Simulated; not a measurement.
# TiNCl: the band gap up the ladder of functionals

The gap of the published phase of TiNCl (Pmmn) is computed at one geometry with PBE, r2SCAN, HSE06, PBE0, LDA, G0W0, r2SCANh.

Code: an electronic-structure code. PAW datasets, plane waves. Computed at 0 K without zero-point motion; spin polarisation is off.

### Step 1. The cell

The cell was relaxed beforehand with r2SCAN+rVV10.

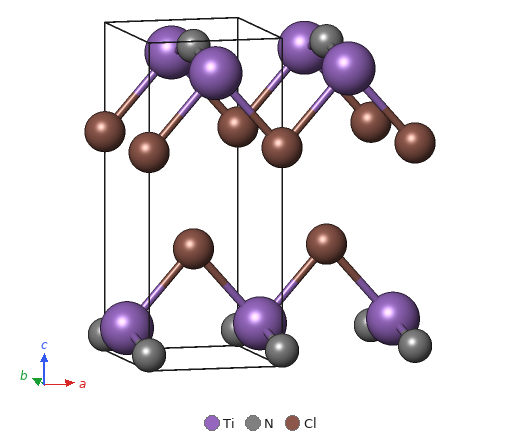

The structure, slightly off an axis: titanium purple, nitrogen grey, chlorine brown. 2×1×1 cells are drawn.

As a file:

```cif
data_structure
_symmetry_space_group_name_H-M 'P 1'
_symmetry_Int_Tables_number 1
_cell_length_a 3.2541
_cell_length_b 3.9219
_cell_length_c 7.8005
_cell_angle_alpha 90.000
_cell_angle_beta 90.000
_cell_angle_gamma 90.000
_cell_volume 99.55
loop_
_atom_site_label
_atom_site_type_symbol
_atom_site_fract_x
_atom_site_fract_y
_atom_site_fract_z
_atom_site_occupancy
Ti1 Ti 0.00000 0.50000 0.09910 1
Ti2 Ti 0.50000 0.00000 0.90090 1
N1 N 0.50000 0.50000 0.95212 1
N2 N 0.00000 0.00000 0.04788 1
Cl1 Cl 0.50000 0.50000 0.33354 1
Cl2 Cl 0.00000 0.00000 0.66646 1
```

### Step 2. PBE bands along the symmetry lines

input.yaml

```yaml
crystal:
  lattice:
    - [3.2540609302, 0.0, 0.0]
    - [0.0, 3.9218757975, 0.0]
    - [0.0, 0.0, 7.8004862295]
  atoms:
    - { symbol: Ti, position: [0.0, 0.5, 0.0991028703] }
    - { symbol: Ti, position: [0.5, 0.0, 0.9008971297] }
    - { symbol: "N", position: [0.5, 0.5, 0.952118785] }
    - { symbol: "N", position: [0.0, 0.0, 0.047881215] }
    - { symbol: Cl, position: [0.5, 0.5, 0.3335433595] }
    - { symbol: Cl, position: [0.0, 0.0, 0.6664566405] }
kpoints:
  mp_grid: { grid: [8, 6, 4] }
  band_path:
    path:
      - [[0.0, 0.0, 0.0], [0.5, 0.0, 0.0], [0.5, 0.5, 0.0], [0.0, 0.5, 0.0], [0.0, 0.0, 0.0], [0.0, 0.0, 0.5], [0.5, 0.0, 0.5], [0.5, 0.5, 0.5], [0.0, 0.5, 0.5], [0.0, 0.0, 0.5]]
      - [[0.5, 0.0, 0.0], [0.5, 0.0, 0.5]]
      - [[0.0, 0.5, 0.0], [0.0, 0.5, 0.5]]
      - [[0.5, 0.5, 0.0], [0.5, 0.5, 0.5]]
    npoints: 10
hamiltonian:
  xc: pbe
scf:
  occupations: { method: fermi_dirac, width: 0.02 }
  n_extra_bands: 5
output:
  forces: true
  stress: true
  eigenvalues: true
  write_density: true
  write_potential: true
  elf: true
  volumetric_format: npy
```

Run with:

```
$ dft run input.yaml --threads 4 --pin off --max-ram 9216MiB --backend cpu --events-out ev --progress --plain --runs-dir out
```

The log of the run:

```text
Warning: RAYON_NUM_THREADS=4 ignored (pool sized by the plan → 4); use --threads N
scf.n_extra_bands = 5 over 24 filled bands (N_el = 48.0): the run solves 29 bands
Engine: dft, aarch64-unknown-linux-gnu
Pseudopotentials: kind: paw
Pseudopotential: Ti, paw, valence charge 12, recommended cutoff 420 eV (normal), Ti.paw
Pseudopotential: N, paw, valence charge 5, recommended cutoff 420 eV (normal), N.paw
Pseudopotential: Cl, paw, valence charge 7, recommended cutoff 420 eV (normal), Cl.paw
Functional definition: PBE
  parameter kappa = 0.804
  parameter beta = 0.06672455060314922
  exchange = pbe_x(kappa = kappa, mu = beta*pi^2/3)
  correlation = pbe_c(beta = beta)
Crystal: 6 atoms, lattice volume = 99.550 Å³
Basis set: ecut = 420 eV, 1977 PW (Γ), exchange–correlation on 48×54×108 points (8 copies of the dense FFT grid, shifted against one another)
Bands: 29, of which v1, the nominal top of the filled ones, is band 24 counted from 1 (23 counted from 0)
Symmetry: 8 space group operations
Space group: Pmmn (ITA 59), of the structure as read, at distance tolerance 4.6e-5 Å
k-points: 60 of 192
Non-local potential: Ti, projectors of the file, l = 0: 3, l = 1: 2, l = 2: 3, l = 3: 1
Non-local potential: N, projectors of the file, l = 0: 2, l = 1: 2, l = 2: 1
Non-local potential: Cl, projectors of the file, l = 0: 2, l = 1: 2, l = 2: 2
PAW form: soft (Blöchl's): semilocal exchange-correlation on the pseudo side does not see the compensation charge
PAW one-centre angular grid: Ti, 590 points (default); XC on 64 Gauss nodes
PAW one-centre angular grid: N, 110 points (default); XC on 64 Gauss nodes
PAW one-centre angular grid: Cl, 110 points (default); XC on 64 Gauss nodes
Initial density: superposition of atomic densities (neutral atoms: chi_scale 0, normalization atom), corrected by the library's trained network
Initial wavefunctions: pseudopotential atomic-orbital guess
Functional: x = pbe(κ = 0.804, μ = 0.2195149727645171), c = pbe(β = 0.06672455060314922)
SCF iter   1: F=—  HF=-7935.596375 eV  |F-HF|=—  |Δ(HF+E_count)|=         —  Δρ=3.57e-3  dr2=1.32e-2  ethr=1.77e-3  ⟨swp⟩=6.1  Hψ=7691  notcnv=0
preconditioner: auto → Resta (q_TF=auto, 2.416 Å⁻¹)  ε∞=8.0  [insulator: Δε(μ)=0.664 eV  Ē_g=7.941 eV  σ=0.020 eV  W_gap=1.00  n_scr=20 (ndim 8)  ℏωp=21.1 eV  f_vac=0.100  D(μ)=0.00/eV (n_scr^D=0)  ε∞_Penn≈8.0]
SCF iter   2: F=—  HF=-7935.596388 eV  |F-HF|=—  |Δ(HF+E_count)|=   1.25e-5  Δρ=2.11e-3  dr2=3.57e-3  ethr=2.76e-5  ⟨swp⟩=2.0  Hψ=3238  notcnv=0  defer=56
SCF iter   3: F=—  HF=-7935.596310 eV  |F-HF|=—  |Δ(HF+E_count)|=   7.84e-5  Δρ=1.02e-3  dr2=7.17e-4  ethr=7.44e-6  ⟨swp⟩=2.0  Hψ=2696  notcnv=0  defer=56
SCF iter   4: F=—  HF=-7935.596567 eV  |F-HF|=—  |Δ(HF+E_count)|=   2.58e-4  Δρ=3.70e-4  dr2=1.44e-4  ethr=1.49e-6  ⟨swp⟩=2.4  Hψ=2341  notcnv=0  defer=56
SCF iter   5: F=—  HF=-7935.596612 eV  |F-HF|=—  |Δ(HF+E_count)|=   4.47e-5  Δρ=6.97e-5  dr2=1.13e-5  ethr=3.00e-7  ⟨swp⟩=2.1  Hψ=2315  notcnv=0  defer=56
SCF iter   6: F=—  HF=-7935.596597 eV  |F-HF|=—  |Δ(HF+E_count)|=   1.52e-5  Δρ=1.46e-5  dr2=4.53e-7  ethr=2.35e-8  ⟨swp⟩=2.0  Hψ=2384  notcnv=0  defer=56
SCF iter   7: F=-7935.596597 eV  HF=-7935.596597 eV  |F-HF|=1.66e-8  |Δ(HF+E_count)|=   1.83e-7  Δρ=3.87e-6  dr2=2.22e-8  ethr=2.08e-10  ⟨swp⟩=12.8  Hψ=13126  notcnv=0
SCF 1 converged in 7 iterations: F = -7935.596597 eV  dr2 = 2.22e-8
NSCF: frozen V_eff on 124 k-points
SCF converged after 7 iterations
Free energy (F): -7935.596597 eV
Harris-Foulkes:  -7935.596597 eV  (|F-HF|=1.66e-8)
Internal energy: -7935.596597 eV  (E = F + TS)
E sigma→0 (E₀):  -7935.596597 eV
Fermi energy:    6.959888 eV
--- Per-component energies (eV) ---
  E_band       = -500.027357
  E_kinetic    = 1130.701208
  E_local      = -4955.429844  (includes V_loc(G=0)·N_el)
  E_nonlocal   = 157.104800
  E_hartree    = 2089.819501
  E_xc         = -532.159264
  E_vxc        = -644.394025  (∫ρ·V_xc dr)
  E_paw        = -3664.375139  (= ΣΔE_a)
  E_vpaw       = -367.650115  (= ΣTr[D̂ρ^β])
  E_aug_tail   = 0.000686  (compensation charges beyond the density's cutoff)
  E_ewald      = -2161.258544
  E_smearing   = -0.000000  (= −TS)
  E_closure    = 0.000000  (closes the sum)
  Σ components = -7935.596597   (vs F -7935.596597, Δ=0.00e0)
--- Forces (eV/Å), atoms counted from 1 ---
  atom   1  Ti     0.00000000     0.00000000     0.01264169
  atom   2  Ti     0.00000000     0.00000000    -0.01264169
  atom   3  N      0.00000000     0.00000000    -0.09678421
  atom   4  N      0.00000000     0.00000000     0.09678421
  atom   5  Cl     0.00000000     0.00000000     0.05430860
  atom   6  Cl     0.00000000     0.00000000    -0.05430860
  max |Σ_I F_I| component: 0.00e0 eV/Å
--- Stress (GPa, compression-positive) ---
        2.862769       0.000000       0.000000
        0.000000       3.075547       0.000000
        0.000000       0.000000       2.671213
  P = ⅓ Tr σ = 2.8698 GPa (28.698 kbar)
--- Band table (eV; the first three rows and the last of 60) ---
  k-point 0: bands = ["-50.6374", "-50.5644", "-27.0000", "-26.9782", "-26.8531", "-26.8446", "-26.7260", "-26.7002", "-8.7362", "-8.1024", "-7.5910", "-6.6146", "1.6944", "2.1825", "2.3741", "2.6048", "3.7383", "3.9459", "4.1196", "4.4386", "4.7682", "4.9055", "5.8112", "6.6567", "7.2634", "8.4288", "8.8578", "9.0003", "9.0349"]
  k-point 1: bands = ["-50.6374", "-50.5644", "-27.0000", "-26.9782", "-26.8531", "-26.8446", "-26.7260", "-26.7002", "-8.6834", "-8.2254", "-7.5153", "-6.6167", "1.5276", "2.1827", "2.6086", "2.6400", "3.7049", "3.9865", "4.0876", "4.4784", "4.7109", "4.8528", "5.7470", "6.6564", "7.2634", "8.4257", "8.8066", "9.0001", "9.0198"]
  k-point 2: bands = ["-50.6374", "-50.5644", "-27.0000", "-26.9782", "-26.8531", "-26.8446", "-26.7260", "-26.7002", "-8.5976", "-8.3651", "-7.4559", "-6.6190", "1.4142", "2.1828", "2.6124", "2.8661", "3.6741", "4.0611", "4.1058", "4.4249", "4.5129", "4.9464", "5.6709", "6.6559", "7.2635", "8.4224", "8.7601", "9.0000", "9.0087"]
  k-point 59: bands = ["-50.5871", "-50.5871", "-27.0896", "-27.0896", "-26.8905", "-26.8905", "-26.7404", "-26.7404", "-7.7041", "-7.7041", "-6.3923", "-6.3923", "1.0573", "1.0573", "2.3383", "2.3383", "3.3057", "3.3057", "3.4287", "3.4287", "4.2692", "4.2692", "4.6168", "4.6168", "8.6628", "8.6628", "8.8045", "8.8045", "9.6712"]
```

Wall time 4.9 s (4 threads of Arm Neoverse V2, shared host); peak memory 0.52 GiB.

Near the gap, in eV above the top of the last filled band v; c is the band after it:

```csv
point,v−1,v,c,c+1
Γ,-0.85,0.00,0.61,1.77
X,-1.26,-1.26,2.01,2.01
S,-2.21,-2.21,1.97,1.97
Y,-1.68,-1.68,1.50,1.50
Z,-0.99,0.00,0.61,1.77
U,-1.29,-1.29,1.96,1.96
R,-2.04,-2.04,2.01,2.01
T,-1.54,-1.54,1.50,1.50
```

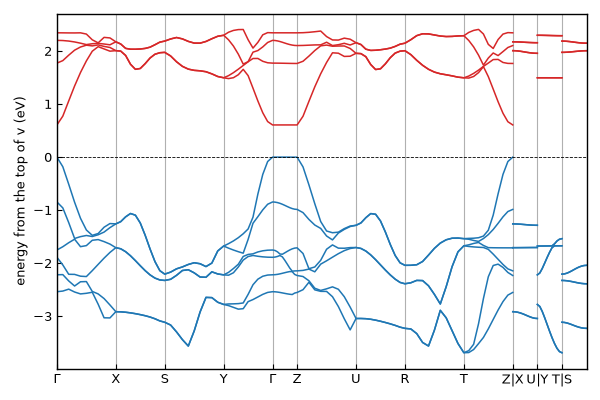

PBE bands near the gap: v and below blue, c and above red.

PBE gives a direct gap of 0.61 eV at Γ.

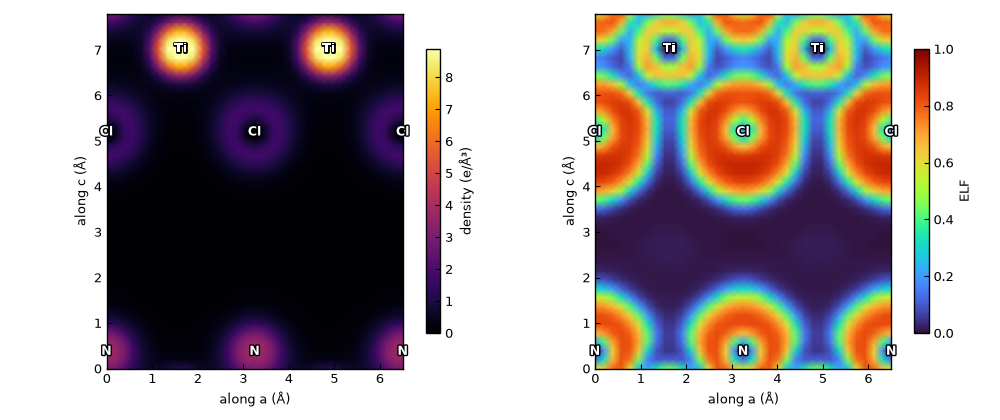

Density (left) and ELF (right) in a lattice plane of the grid's cell (edges 3.25 and 7.80 Å, at 0.000 of the third edge), which holds Ti and N and Cl. Only atoms in the plane are labelled; the density scale stops at 8.88 e/Å³. Both are smooth fields of the valence electrons: close to the nuclei they are not physical.

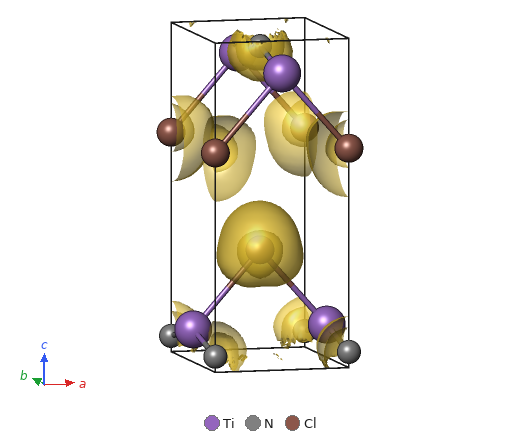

Surface of ELF = 0.81, drawn in one cell.

The highest ELF values outside the cores: 0.90 beside Cl, off the lines to its neighbours, 0.8 Å from Cl; 0.87 in the shell around Cl, 0.8 Å from Cl; 0.84 beside N, off the lines to its neighbours, 0.7 Å from N.

### Step 3. r2SCAN

After the self-consistent run the levels are solved at the k-points that the input lists.

input.yaml

```yaml
crystal:
  lattice:
    - [3.2540609302, 0.0, 0.0]
    - [0.0, 3.9218757975, 0.0]
    - [0.0, 0.0, 7.8004862295]
  atoms:
    - { symbol: Ti, position: [0.0, 0.5, 0.0991028703] }
    - { symbol: Ti, position: [0.5, 0.0, 0.9008971297] }
    - { symbol: "N", position: [0.5, 0.5, 0.952118785] }
    - { symbol: "N", position: [0.0, 0.0, 0.047881215] }
    - { symbol: Cl, position: [0.5, 0.5, 0.3335433595] }
    - { symbol: Cl, position: [0.0, 0.0, 0.6664566405] }
kpoints:
  mp_grid: { grid: [8, 6, 4] }
  band_path:
    path:
      - [0.0, 0.0, 0.0]
      - [0.5, 0.0, 0.0]
      - [0.5, 0.5, 0.0]
      - [0.0, 0.5, 0.0]
      - [0.0, 0.0, 0.5]
      - [0.5, 0.0, 0.5]
      - [0.5, 0.5, 0.5]
      - [0.0, 0.5, 0.5]
    npoints: 1
hamiltonian:
  xc: r2scan
scf:
  occupations: { method: fixed }
  n_extra_bands: 5
output:
  forces: true
  stress: true
  eigenvalues: true
```

Run with:

```
$ dft run input.yaml --threads 4 --pin off --max-ram 9216MiB --backend cpu --events-out ev --progress --plain --runs-dir out
```

The log of the run:

```text
Warning: RAYON_NUM_THREADS=4 ignored (pool sized by the plan → 4); use --threads N
scf.n_extra_bands = 5 over 24 filled bands (N_el = 48.0): the run solves 29 bands
Engine: dft, aarch64-unknown-linux-gnu
Pseudopotentials: kind: paw
Pseudopotential: Ti, paw, valence charge 12, recommended cutoff 500 eV (meta_gga), Ti.paw
Pseudopotential: N, paw, valence charge 5, recommended cutoff 500 eV (meta_gga), N.paw
Pseudopotential: Cl, paw, valence charge 7, recommended cutoff 500 eV (meta_gga), Cl.paw
Functional definition: r2SCAN
  parameter k0 = 0.174
  parameter k1 = 0.065
  parameter a1 = 4.9479
  exchange = r2scan_x(k0 = k0, k1 = k1, a1 = a1)
  correlation = r2scan_c
Crystal: 6 atoms, lattice volume = 99.550 Å³
Basis set: ecut = 500 eV, 2501 PW (Γ), exchange–correlation on 96×120×240 points (64 copies of the dense FFT grid, shifted against one another)
Bands: 29, of which v1, the nominal top of the filled ones, is band 24 counted from 1 (23 counted from 0)
Symmetry: 8 space group operations
Space group: Pmmn (ITA 59), of the structure as read, at distance tolerance 4.6e-5 Å
k-points: 60 of 192
Non-local potential: Ti, projectors of the file, l = 0: 3, l = 1: 2, l = 2: 3, l = 3: 1
Non-local potential: N, projectors of the file, l = 0: 2, l = 1: 2, l = 2: 1
Non-local potential: Cl, projectors of the file, l = 0: 2, l = 1: 2, l = 2: 2
PAW form: soft (Blöchl's): semilocal exchange-correlation on the pseudo side does not see the compensation charge
PAW frozen core: Ti, regenerated for the run's functional (the file was generated under x = pbe(κ = 0.804, μ = 0.2195149727645171), c = pbe(β = 0.06672455060314922))
PAW frozen core: N, regenerated for the run's functional (the file was generated under x = pbe(κ = 0.804, μ = 0.2195149727645171), c = pbe(β = 0.06672455060314922))
PAW frozen core: Cl, regenerated for the run's functional (the file was generated under x = pbe(κ = 0.804, μ = 0.2195149727645171), c = pbe(β = 0.06672455060314922))
PAW one-centre angular grid: Ti, 590 points (default); XC on 160 Gauss nodes
PAW one-centre angular grid: N, 302 points (default); XC on 160 Gauss nodes
PAW one-centre angular grid: Cl, 302 points (default); XC on 160 Gauss nodes
Initial density: superposition of atomic densities (neutral atoms: chi_scale 0, normalization atom), corrected by the library's trained network
Initial wavefunctions: pseudopotential atomic-orbital guess
Functional: x = r2scan, c = r2scan; τ floored in thin density (d = 2e-4 eV/Å³)
SCF iter   1: F=—  HF=-7956.285257 eV  |F-HF|=—  |Δ(HF+E_count)|=         —  Δρ=1.99e-2  dr2=4.91e-1  dr2_τ=3.39e-1  ethr=1.77e-3  ⟨swp⟩=4.8  Hψ=6677  notcnv=0  defer=137
preconditioner: auto → Resta (q_TF=auto, 2.416 Å⁻¹)  ε∞=6.7  [insulator: Δε(μ)=1.199 eV  Ē_g=8.837 eV  n_scr=20 (ndim 8)  ℏωp=21.1 eV  f_vac=0.098  ε∞_Penn≈6.7]
SCF iter   2: F=—  HF=-7956.339164 eV  |F-HF|=—  |Δ(HF+E_count)|=   5.39e-2  Δρ=9.95e-3  dr2=7.35e-2  dr2_τ=2.90e-2  ethr=1.02e-3  ⟨swp⟩=2.0  Hψ=3285  notcnv=0  defer=96
SCF iter   3: F=—  HF=-7956.330859 eV  |F-HF|=—  |Δ(HF+E_count)|=   8.30e-3  Δρ=3.43e-3  dr2=7.31e-3  dr2_τ=5.35e-4  ethr=1.53e-4  ⟨swp⟩=2.0  Hψ=2683  notcnv=0  defer=129
SCF iter   4: F=—  HF=-7956.331847 eV  |F-HF|=—  |Δ(HF+E_count)|=   9.88e-4  Δρ=1.02e-3  dr2=1.03e-3  dr2_τ=1.63e-4  ethr=1.52e-5  ⟨swp⟩=2.0  Hψ=2526  notcnv=0  defer=179
SCF iter   5: F=—  HF=-7956.331794 eV  |F-HF|=—  |Δ(HF+E_count)|=   5.32e-5  Δρ=1.68e-4  dr2=5.14e-5  dr2_τ=2.21e-6  ethr=2.14e-6  ⟨swp⟩=2.0  Hψ=2601  notcnv=0  defer=180
SCF iter   6: F=—  HF=-7956.331807 eV  |F-HF|=—  |Δ(HF+E_count)|=   1.24e-5  Δρ=6.62e-5  dr2=9.40e-6  dr2_τ=5.26e-7  ethr=1.07e-7  ⟨swp⟩=2.0  Hψ=2424  notcnv=0  defer=59
SCF iter   7: F=—  HF=-7956.331808 eV  |F-HF|=—  |Δ(HF+E_count)|=   1.00e-6  Δρ=1.64e-5  dr2=3.34e-7  dr2_τ=2.27e-8  ethr=1.96e-8  ⟨swp⟩=2.0  Hψ=2286  notcnv=0  defer=59
SCF iter   8: F=-7956.331808 eV  HF=-7956.331808 eV  |F-HF|=2.54e-8  |Δ(HF+E_count)|=   2.01e-7  Δρ=6.22e-6  dr2=5.15e-8  dr2_τ=2.17e-9  ethr=2.08e-10  ⟨swp⟩=10.9  Hψ=8445  notcnv=0
SCF 1 converged in 8 iterations: F = -7956.331808 eV  dr2 = 5.15e-8
NSCF: frozen V_eff on 8 k-points
SCF converged after 8 iterations
Free energy (F): -7956.331808 eV
Harris-Foulkes:  -7956.331808 eV  (|F-HF|=2.54e-8)
Internal energy: -7956.331808 eV  (E = F + TS)
E sigma→0 (E₀):  -7956.331808 eV
Fermi energy:    6.421903 eV
--- Per-component energies (eV) ---
  E_band       = -545.633131
  E_kinetic    = 1131.115901
  E_local      = -4944.083441  (includes V_loc(G=0)·N_el)
  E_nonlocal   = 153.850962
  E_hartree    = 2081.563216
  E_xc         = -516.703733
  E_vxc        = -708.718828  (∫ρ·V_xc dr)
  E_paw        = -3699.977643  (= ΣΔE_a)
  E_vpaw       = -383.184912  (= ΣTr[D̂ρ^β])
  E_aug_tail   = 0.000330  (compensation charges beyond the density's cutoff)
  E_vtau       = 42.267455  (kinetic-family band-sum trace: ∫τ·v_τ [+ j·A + Jᵃ·Aᵃ] dr)
  E_ewald      = -2161.258544
  E_core_change = -0.838857  (= ΣΔE_core)
  E_smearing   = -0.000000  (= −TS)
  E_closure    = 0.000000  (closes the sum)
  Σ components = -7956.331808   (vs F -7956.331808, Δ=0.00e0)
--- Forces (eV/Å), atoms counted from 1 ---
  atom   1  Ti     0.00000000     0.00000000    -0.00192105
  atom   2  Ti     0.00000000     0.00000000     0.00192105
  atom   3  N      0.00000000     0.00000000     0.01855989
  atom   4  N      0.00000000     0.00000000    -0.01855989
  atom   5  Cl     0.00000000     0.00000000    -0.01695451
  atom   6  Cl     0.00000000     0.00000000     0.01695451
  max |Σ_I F_I| component: 3.47e-18 eV/Å
--- Stress (GPa, compression-positive) ---
        0.931770       0.000000       0.000000
        0.000000       1.017465       0.000000
        0.000000       0.000000       0.924025
  P = ⅓ Tr σ = 0.9578 GPa (9.578 kbar)
--- Band table (eV; the first three rows and the last of 60) ---
  k-point 0: bands = ["-53.2498", "-53.1760", "-28.5444", "-28.5143", "-28.3954", "-28.3836", "-28.2611", "-28.2411", "-9.7562", "-9.0281", "-8.6356", "-7.7542", "1.3443", "1.8015", "1.9703", "2.1901", "3.3644", "3.6050", "3.7675", "4.1037", "4.4178", "4.5943", "5.5078", "6.4219", "7.3063", "8.4425", "8.9103", "9.0712", "9.0921"]
  k-point 1: bands = ["-53.2498", "-53.1760", "-28.5443", "-28.5143", "-28.3954", "-28.3836", "-28.2611", "-28.2411", "-9.7082", "-9.1650", "-8.5408", "-7.7569", "1.1598", "1.8016", "2.1941", "2.2537", "3.3291", "3.6518", "3.7380", "4.1401", "4.3945", "4.5050", "5.4425", "6.4216", "7.3063", "8.4392", "8.8610", "9.0711", "9.0827"]
  k-point 2: bands = ["-53.2498", "-53.1760", "-28.5443", "-28.5143", "-28.3954", "-28.3837", "-28.2611", "-28.2411", "-9.6391", "-9.2963", "-8.4726", "-7.7598", "1.0390", "1.8018", "2.1982", "2.4855", "3.2967", "3.7130", "3.7890", "4.0934", "4.1720", "4.6009", "5.3657", "6.4213", "7.3064", "8.4356", "8.8161", "9.0709", "9.0762"]
  k-point 59: bands = ["-53.1989", "-53.1989", "-28.6403", "-28.6403", "-28.4295", "-28.4295", "-28.2769", "-28.2769", "-8.6131", "-8.6131", "-7.5215", "-7.5215", "0.6726", "0.6726", "1.9301", "1.9301", "2.9329", "2.9329", "3.0582", "3.0582", "3.9738", "3.9738", "4.2727", "4.2727", "8.6854", "8.6854", "8.8146", "8.8146", "9.7491"]
```

Run time: 6.7 s. Hardware: 4 threads of Arm Neoverse V2, shared host; peak memory 0.67 GiB.

Near the gap, in eV above the top of the last filled band v; c is the band after it:

```csv
point,v−1,v,c,c+1
Γ,-0.91,0.00,0.88,2.02
X,-1.31,-1.31,2.25,2.25
S,-2.32,-2.32,2.23,2.23
Y,-1.77,-1.77,1.75,1.75
Z,-1.06,0.00,0.88,2.01
U,-1.34,-1.34,2.21,2.21
```

Gap with r2SCAN: 0.88 eV, direct (Γ).

[end of part 1 of 4]
